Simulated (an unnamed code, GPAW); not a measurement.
# Optical response of CuAgI2 (model structure), part 2 of 3

Aim: the dielectric function of CuAgI2 (model structure), and the optical constants that follow from it. The structure is a model built here, which may or may not match a known phase. It was built so: 1 of the 2 Cu atoms of the cell replaced by Ag in the P4/nmm structure of CuI. The cell is first relaxed with the unnamed code.

GPAW 26.7.0; DFT, revPBE, plane-wave PAW (GPAW data sets), scalar-relativistic, RPA, optical limit.

So far: The starting structure; Relaxation.

### Step 3. Ground state

First the ground state: is it a metal or has it a gap?

This step: DFT, revPBE, plane-wave PAW (GPAW data sets), scalar-relativistic, ground state (GPAW 26.7.0).

gs.py

```python
from ase import Atoms
from ase.dft.bandgap import bandgap
from gpaw import GPAW, PW, FermiDirac

atoms = Atoms(['I', 'I', 'Ag', 'Cu'],
              cell=[[4.43547319, 0.00000000, 0.00000000],
                    [0.00000000, 4.43547319, 0.00000000],
                    [0.00000000, 0.00000000, 8.93549745]],
              scaled_positions=[[1.00000000, 0.50000000, 0.80175570],
                                [0.50000000, 0.00000000, 0.19824430],
                                [1.00000000, 0.00000000, 0.00000000],
                                [0.50000000, 0.50000000, 0.00000000]],
              pbc=[True, True, True])
atoms.calc = GPAW(mode=PW(450), xc='revPBE', kpts={'size': (5, 5, 3), 'gamma': True},
                  occupations=FermiDirac(0.05), maxiter=150, txt='gs.txt')
print('energy (eV)', atoms.get_potential_energy())
print('Fermi level (eV)', atoms.calc.get_fermi_level())
print('valence electrons', atoms.calc.get_number_of_electrons())
print('gap (eV)', bandgap(atoms.calc, output=None)[0])
print('direct gap (eV)', bandgap(atoms.calc, direct=True, output=None)[0])
atoms.calc.write('gs.gpw')
```

Run with:

```
$ OMP_NUM_THREADS=1 python gs.py
```

Numbers of over 12 decimals in the logs are rounded to 6 here.

What it wrote:

```text
__  _  _
 | _ |_)|_||  |
 |__||  | ||/\| - 26.7.0

Versions:
  Python: 3.12.14
  ASE:    3.29.0
  Numpy:  2.5.5
  Scipy:  1.18.1
  Libxc:  7.0.0

Input parameters:
  mode=PW(ecut=450.000000),
  kpts=MonkhorstPack(size=(5, 5, 3), gamma=True),
  maxiter=150,
  occupations=Occupations(name='fermi-dirac', width=0.05, fixmagmom=False),
  xc=XC(name='revPBE')

Diagonalizing LCAO Hamiltonian
Converting LCAO to pw mode
    .----------.
   /|          |
  / |          |
 *  |          |
 |I |          |
 |  |          |
 |  |          |
 |  |          |
 |  |          |
 |  |          |
 |  |          |
 |  .----------.
 | /  I       /
 |/     Cu   /
 Ag---------*

Atoms  # Å, Bohr magnetons
|   | symbol |        x |        y |        z |    initial magnetic moments |
| 0 |      I | 4.435473 | 2.217737 | 7.164086 | ( 0.0000,  0.0000,  0.0000) |
| 1 |      I | 2.217737 | 0.000000 | 1.771411 | ( 0.0000,  0.0000,  0.0000) |
| 2 |     Ag | 4.435473 | 0.000000 | 0.000000 | ( 0.0000,  0.0000,  0.0000) |
| 3 |     Cu | 2.217737 | 2.217737 | 0.000000 | ( 0.0000,  0.0000,  0.0000) |

Unit cell  # Å
| periodic |        x |        y |        z |  lengths |    angles |
|      yes | 4.435473 | 0.000000 | 0.000000 | 4.435473 | 90.000000 |
|      yes | 0.000000 | 4.435473 | 0.000000 | 4.435473 | 90.000000 |
|      yes | 0.000000 | 0.000000 | 8.935497 | 8.935497 | 90.000000 |

Number of symmetries: 8
Symmetry operations  # r_c * U_cc + t_c -> r_c
|   | kind |            matrix            |
| 0 |  E   |  1, 0, 0,  0, 1, 0,  0, 0, 1 |
| 1 |  σ   |  1, 0, 0,  0,-1, 0,  0, 0, 1 |
| 2 |  C2  |  0, 1, 0,  1, 0, 0,  0, 0,-1 |
| 3 |  S4  |  0, 1, 0, -1, 0, 0,  0, 0,-1 |
| 4 |  S4  |  0,-1, 0,  1, 0, 0,  0, 0,-1 |
| 5 |  C2  |  0,-1, 0, -1, 0, 0,  0, 0,-1 |
| 6 |  σ   | -1, 0, 0,  0, 1, 0,  0, 0, 1 |
| 7 |  C2  | -1, 0, 0,  0,-1, 0,  0, 0, 1 |

BZ-sampling:
  Number of BZ points: 75
  Number of IBZ points: 12

  Monkhorst-Pack size: [5, 5, 3]
  Monkhorst-Pack shift: [0, 0, 0]

K-points  # in reciprocal-cell coordinates
|     |                                coordinates |     weight |
|   0 | (  0.00000000,   0.00000000,   0.00000000) | 0.01333333 |
|   1 | (  0.00000000,   0.00000000,   0.33333333) | 0.02666667 |
|   2 | (  0.20000000,   0.00000000,   0.00000000) | 0.05333333 |
|   3 | (  0.20000000,   0.00000000,   0.33333333) | 0.10666667 |
|   4 | (  0.20000000,   0.20000000,   0.00000000) | 0.05333333 |
|   5 | (  0.20000000,   0.20000000,   0.33333333) | 0.10666667 |
|   6 | (  0.40000000,   0.00000000,   0.00000000) | 0.05333333 |
|   7 | (  0.40000000,   0.00000000,   0.33333333) | 0.10666667 |
|   8 | (  0.40000000,   0.20000000,   0.00000000) | 0.10666667 |
|   9 | (  0.40000000,   0.20000000,   0.33333333) | 0.21333333 |
| ... |                                            |            |
|  11 | (  0.40000000,   0.40000000,   0.33333333) | 0.10666667 |

Plane wave coefficients: 3834
Cutoff: 450.000000 eV

Spin-components: 1 (collinear spins)
Bands:           29
Projectors:      22
Spin-degeneracy: 2
Datatype:        complex128

Parallelization:
  kpt:    1
  domain: 1
  band:   1

Density:
  Valence electrons: 42.0
  Components: 1
  Grid points: [24 24 45]
  Charge: 0.0  # |e|

Potential:
  Grid points: [24 24 45]

species:
  I:
    name:    Iodine
    id:
    Z:       53.0
    valence: 7
    core:    46
    charge:  0.0  # [|e|]
    compensation charges:
      type: gauss
      rc: 0.37  # [Å]
      lmax: 2
    cutoffs:
      filter: 2.06  # [Å]
      core: 2.90  # [Å]
    projectors
    | kind |    occ | energy [eV] | rcut [Å] |
    |   5s |  2.000 |     -17.322 |    1.164 |
    |   5p |  5.000 |      -7.047 |    1.164 |
    |    s |        |       9.889 |    1.164 |
    |    p |        |      20.164 |    1.164 |
    |    d |        |       0.000 |    1.164 |

    Using partial waves for I as LCAO basis

  Ag:
    name:    Silver
    id:
    Z:       47.0
    valence: 17
    core:    30
    charge:  0.0  # [|e|]
    compensation charges:
      type: gauss
      rc: 0.40  # [Å]
      lmax: 2
    cutoffs:
      filter: 2.35  # [Å]
      core: 2.19  # [Å]
    projectors
    | kind |    occ | energy [eV] | rcut [Å] |
    |   5s |  1.000 |      -4.283 |    1.286 |
    |   4p |  6.000 |     -58.516 |    1.328 |
    |   5p |  0.000 |      -0.712 |    1.328 |
    |   4d | 10.000 |      -7.382 |    1.180 |
    |    s |        |      22.929 |    1.286 |
    |    d |        |      19.829 |    1.180 |

    Using partial waves for Ag as LCAO basis

  Cu:
    name:    Copper
    id:
    Z:       29.0
    valence: 11
    core:    18
    charge:  0.0  # [|e|]
    compensation charges:
      type: gauss
      rc: 0.33  # [Å]
      lmax: 2
    cutoffs:
      filter: 2.06  # [Å]
      core: 2.43  # [Å]
    projectors
    | kind |    occ | energy [eV] | rcut [Å] |
    |   4s |  1.000 |      -4.507 |    1.164 |
    |   4p |  0.000 |      -0.684 |    1.164 |
    |   3d | 10.000 |      -4.958 |    1.058 |
    |    s |        |      22.704 |    1.164 |
    |    p |        |      26.527 |    1.164 |
    |    d |        |      22.253 |    1.058 |

    Using partial waves for Cu as LCAO basis

Reference energy: -576724.554462  # eV

eigensolver:
  PPCG
  Converge bands: occupied
  niter=2

density mixing:
  MSR1-Mixer
  Pratt-step length: 0.05
  Maximum mixing coefficient: 0.75
  Old densities: 10
  SVD Regularization: 0.005
  Good broyden scale: 1.0
  Trust region scale: 1.0
  Backstep threshold: 4.0
  History deletion threshold: 6.0
  Fourier metric: weight=20.0, sigma=0.015

occupation numbers:
  Fermi-Dirac:
    width: 0.0500  # eV

poisson solver:
  ecut: 3600.000000  # eV

xc functional:
  name: revPBE with 2 nearest neighbor stencil

convergence criteria:
- Maximum [total energy] change in last 3 cyles: 0.0005 eV / valence electron
- Maximum integral of absolute [dens]ity change: 0.0001 electrons / valence electron
- Maximum integral of absolute [eigenst]ate change: 4e-08 eV^2 / valence electron
maximum number of iterations: 150

SCF iterations
|iter     |      energy | eigst |  dens |
|iter:   1||   -9.210004 | -0.32 |       |
|iter:   2||   -9.110693 | -2.10 | -1.47 |
|iter:   3||   -8.947512 | -1.84 | -1.53 |
|iter:   4||   -8.946214 | -3.36 | -1.84 |
|iter:   5||   -8.946801c| -3.34 | -2.06 |
|iter:   6||   -8.946832c| -4.40 | -2.78 |
|iter:   7||   -8.946858c| -5.42 | -3.31 |
|iter:   8||   -8.946872c| -6.18 | -3.63 |
|iter:   9||   -8.946876c| -6.77 | -4.02c|
|iter:  10||   -8.946876c| -7.77c| -4.88c|

Converged in 10 steps
Energy contributions relative to reference atoms: (reference = -576724.554462)

Energy contributions:
  Kinetic:           7.917221
  Coulomb:          -9.514507
  Zero:              0.186457
  External:          0.000000
  Xc:               -7.536048
  Entropy:          -0.000000
  Spinorbit:         0.000000
  ----------------------------
  Free energy:      -8.946876
  Extrapolated:     -8.946876

dipole moment: (-35.329808, -35.329808, -46.249625)  # |e|*Ang

Fermi level: 1.910
Eigenvalues  # (at kpt = [0.000, 0.000, 0.000])
| band index |      eig [eV] | occ [0-2] |
|          0 |       -53.370 |     2.000 |
|        ... |               |           |
|         13 |        -0.614 |     2.000 |
|         14 |        -0.189 |     2.000 |
|         15 |        -0.189 |     2.000 |
|         16 |        -0.015 |     2.000 |
|         17 |         0.169 |     2.000 |
|         18 |         0.462 |     2.000 |
|         19 |         0.932 |     2.000 |
|         20 |         0.932 |     2.000 |
|         21 |         2.770 |     0.000 |
|         22 |         4.470 |     0.000 |
|         23 |         4.813 |     0.000 |
|         24 |         6.370 |     0.000 |
|         25 |         6.446 |     0.000 |
|         26 |         6.446 |     0.000 |
|         27 |         6.733 |     0.000 |
|         28 |         8.639 |     0.000 |

Gap: 1.838 eV
Transition (v -> c):
  (s=0, k=0, n=20, [0.00, 0.00, 0.00]) -> (s=0, k=0, n=21, [0.00, 0.00, 0.00])
No difference between direct/indirect transitions

--- standard output ---
energy (eV) -8.946876
Fermi level (eV) 1.909709
valence electrons 42.0
gap (eV) 1.838426
direct gap (eV) 1.838426
```

This step gave:

```
energy                 : -8.947 eV
Fermi energy           : 1.910 eV
gap on the k-mesh      : 1.838 eV
direct gap on the mesh : 1.838 eV
electrons              : 42
```

There is a gap, 1.84 eV on this mesh (points off the mesh can give less), so no carriers' term is needed.

### Step 4. Bands for the response

At the fixed density, many empty bands are solved on the mesh of the response, since the spectrum sums over them.

This step: DFT, revPBE, plane-wave PAW (GPAW data sets), scalar-relativistic, bands at fixed density (GPAW 26.7.0).

nscf.py

```python
from ase.dft.bandgap import bandgap
from gpaw import GPAW, FermiDirac

calc = GPAW('gs.gpw').fixed_density(kpts={'size': (6, 6, 4), 'gamma': True}, nbands=51, convergence={'bands': 45},
                                    occupations=FermiDirac(0.001), txt='nscf.txt')
print('gap (eV)', bandgap(calc, output=None)[0])
print('direct gap (eV)', bandgap(calc, direct=True, output=None)[0])
calc.write('full.gpw', mode='all')
```

Run with:

```
$ OMP_NUM_THREADS=1 python nscf.py
```

What it wrote:

```text
Diagonalizing LCAO Hamiltonian
Converting LCAO to pw mode
convergence criteria:
- Maximum integral of absolute [eigenst]ate change: 4e-08 eV^2 / valence electron
maximum number of iterations: 150

SCF iterations
|iter     |      energy | eigst |  dens |
|iter:   1||             | +2.96 |       |
|iter:   2||             | +1.59 |       |
|iter:   3||             | +0.75 |       |
|iter:   4||             | -0.38 |       |
|iter:   5||             | -1.37 |       |
|iter:   6||             | -2.29 |       |
|iter:   7||             | -3.07 |       |
|iter:   8||             | -3.86 |       |
|iter:   9||             | -4.51 |       |
|iter:  10||             | -5.17 |       |
|iter:  11||             | -5.64 |       |
|iter:  12||             | -6.21 |       |
|iter:  13||             | -6.64 |       |
|iter:  14||             | -7.14 |       |
|iter:  15||             | -7.62c|       |
SCF steps: 15
  __  _  _
 | _ |_)|_||  |
 |__||  | ||/\| - 26.7.0

Versions:
  Python: 3.12.14
  ASE:    3.29.0
  Numpy:  2.5.5
  Scipy:  1.18.1
  Libxc:  7.0.0

Input parameters:
  mode=PW(ecut=450.000000),
  convergence={'bands': 45},
  gpts=array([24, 24, 45]),
  kpts=MonkhorstPack(size=(6, 6, 4), gamma=True),
  maxiter=150,
  nbands=51,
  occupations=Occupations(name='fermi-dirac', width=0.001, fixmagmom=False),
  parallel={},
  xc=XC(name='revPBE')

--- standard output ---
gap (eV) 1.838426
direct gap (eV) 1.838426
```

### Step 5. Dielectric function, RPA

Transitions between filled and empty bands, summed over the zone, give the optical response, so mesh, band count and broadening shape it.

The induced potential is part of this response.

This step: DFT, revPBE, plane-wave PAW (GPAW data sets), scalar-relativistic, RPA, optical limit (GPAW 26.7.0).

df.py

```python
from gpaw.response.df import DielectricFunction

df = DielectricFunction('full.gpw', frequencies={'type': 'nonlinear', 'domega0': 0.03, 'omega2': 8},
                        ecut=30,
                        eta=0.1,
                        nbands=45,
                        txt='df.txt')
for direction in ['x', 'z']:
    df.get_dielectric_function(xc='RPA', direction=direction, filename=f'df_{direction}.csv')
```

Run with:

```
$ OMP_NUM_THREADS=1 python df.py
```

What it wrote:

```text
Using integrator: PointIntegrator
NonLinearFrequencyDescriptor(from 0.000 to 70.925 eV, 507 points)
Nonperiodic BCs:  [False False False]
Using integrator: PointIntegrator
NonLinearFrequencyDescriptor(from 0.000 to 70.925 eV, 507 points)
Nonperiodic BCs:  [False False False]

Calculating chi0 body with:
    Ground state adapter containing:
    Number of spins: 1
    Number of kpoints: 144
    Number of irreducible kpoints: 30
    Number of completely occupied states: 21
    Number of partially occupied states: 21

    Linear response parametrization:
    q_c: [0.0, 0.0, 0.0]
    Number of frequency points: 507
    Planewave cutoff: 30.0
    Number of bands: 45
    Number of planewaves: 55
    Broadening (eta): 0.1

Integrating chi0 body.

Symmetries of q_c:
    Direct symmetries (Uq -> q): 8
    Indirect symmetries (TUq -> q): 8
In total 16 allowed symmetries.

30 groups of equivalent kpoints. 79.166667% reduction.

Integral kind: spectral function

Calculating chi0 optical extensions with:
    Ground state adapter containing:
    Number of spins: 1
    Number of kpoints: 144
    Number of irreducible kpoints: 30
    Number of completely occupied states: 21
    Number of partially occupied states: 21

    Linear response parametrization:
    Number of frequency points: 507
    Planewave cutoff: 30.0
    Number of bands: 45
    Number of planewaves: 55
    Broadening (eta): 0.1
Integrating chi0 head and wings.

Symmetries of q_c:
    Direct symmetries (Uq -> q): 8
    Indirect symmetries (TUq -> q): 8
In total 16 allowed symmetries.

30 groups of equivalent kpoints. 79.166667% reduction.

Integral kind: spectral function wings
```

Numbers from this step:

| Item | Value |
| --- | --- |
| electronic dielectric constant ε∞, mean over x, y and z (by symmetry where fewer were run) | 3.261 |

Some rows of df_x.csv (energy; Re and Im without local fields; Re and Im with them):

```text
0.000000, 4.215215, -0.000000, 3.735669, -0.000000
0.366838, 4.236314, 0.011731, 3.754481, 0.010474
0.747880, 4.307399, 0.026542, 3.818132, 0.023854
1.143969, 4.454759, 0.051267, 3.951407, 0.046716
1.556014, 4.772483, 0.129412, 4.244602, 0.121313
1.984998, 5.037728, 0.764782, 4.476751, 0.737905
2.431988, 4.581570, 1.318008, 4.011672, 1.276766
2.898142, 4.126007, 1.560967, 3.551123, 1.572684
3.384719, 4.943880, 1.093717, 4.170025, 1.097953
3.893091, 5.340556, 1.352891, 4.348704, 1.237419
4.424758, 6.927993, 2.332149, 5.592231, 1.861492
4.981356, 4.545103, 4.384237, 3.728701, 3.406058
5.564682, 2.480219, 5.061628, 1.867795, 4.126252
6.176709, 2.919653, 6.075058, 2.299302, 4.375300
6.819608, 0.588869, 5.776575, 0.958231, 3.907969
7.495775, -1.714433, 4.416194, -0.115784, 3.429221
8.207861, -1.063894, 2.154445, -0.584581, 1.966577
8.958808, -0.956736, 1.787494, -0.318949, 1.791104
```

The Im ε has structure finer than the step of the table below, so its rows give means over 0.5 eV, whole bins alone (the curve runs from 0 to 9.62 eV). Peaks (eV: height): E ∥ x 2.82: 1.87, 4.70: 4.31, 5.42: 5.10, 6.33: 4.80; E ∥ z 7.21: 1.52, 9.48: 2.25.

Sum at mesh points, not converged in k; values under the direct gap are tails of Lorentzian lines. The Im ε by photon energy; means over each step:

| photon energy (eV) | E ∥ x | E ∥ z |
| --- | --- | --- |
| 0.5 | 0.0149 | 0.00273 |
| 1.0 | 0.0378 | 0.00599 |
| 1.5 | 0.127 | 0.0110 |
| 2.0 | 0.698 | 0.0286 |
| 2.5 | 1.19 | 0.126 |
| 3.0 | 1.27 | 0.233 |
| 3.5 | 1.24 | 0.336 |
| 4.0 | 1.42 | 0.447 |
| 4.5 | 2.73 | 0.448 |
| 5.0 | 3.81 | 0.636 |
| 5.5 | 4.32 | 0.784 |
| 6.0 | 4.09 | 0.884 |
| 6.5 | 4.40 | 0.951 |
| 7.0 | 4.00 | 1.32 |
| 7.5 | 3.32 | 1.21 |
| 8.0 | 2.58 | 1.43 |
| 8.5 | 1.82 | 1.89 |
| 9.0 | 1.69 | 1.98 |

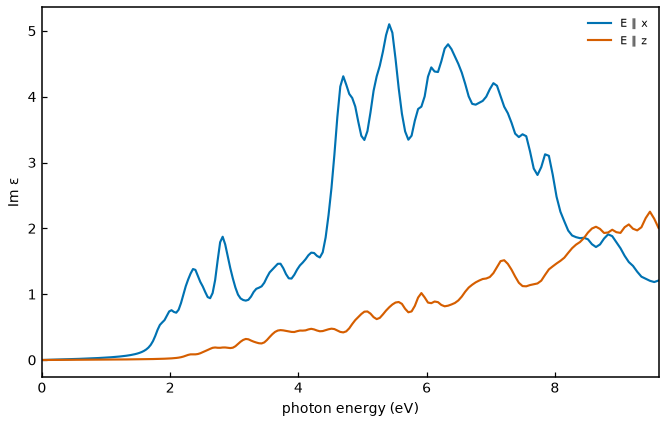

Im ε, plotted against photon energy.

(Part 2 of 3 ends here.)

[Machine, clock and banner lines and Python warnings are left out of the logs.]

[Logs are printed without paths, hosts, clocks, repeated set-up lines and the standing remarks that a program may print on its own settings, such as how far it seeks lower states.]

[Hosts, paths, dates, database ids (printed as entryN), source tags and the programs' standing remarks are cut or masked in the printed files.]
